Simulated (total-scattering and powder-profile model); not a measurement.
# ZnF₂: G(r) from the crystal structure

ZnF₂ (space group P4₂/mnm, No. 136), with a = 4.705 Å and c = 3.134 Å. The reduced pair distribution function G(r) below was computed from this structure for X-rays, with data up to Q = 20 Å⁻¹.

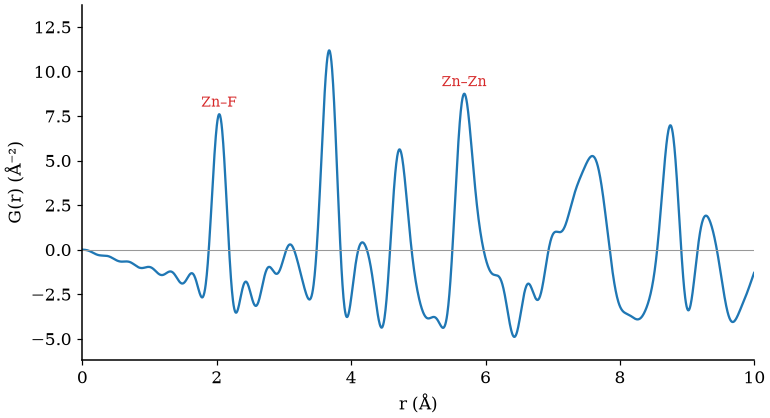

Zn–F pairs make the first peak, at 2.04 Å. In the structure Zn has six F neighbours at 2.01 to 2.05 Å. Next come F–F pairs at 2.63 Å. Below the first distance there are no pairs, so G(r) falls along −4πρ₀r, here with ρ₀ = 0.086 atoms/Å³; the ripples on that line and between the peaks come from the cut at Q = 20 Å⁻¹. With X-rays a pair counts by the product of its electrons: Zn–Zn weighs 11 times as much as F–F.

| pair | distance (Å) | neighbours per first atom |
| --- | --- | --- |
| Zn–F | 2.01 to 2.05 | 6 |
| F–F | 2.63 | 1 |
| F–F | 2.87 | 8 |
| F–F | 3.13 | 2 |
| Zn–Zn | 3.13 | 2 |
| F–F | 3.40 | 2 |
| Zn–F | 3.58 | 4 |
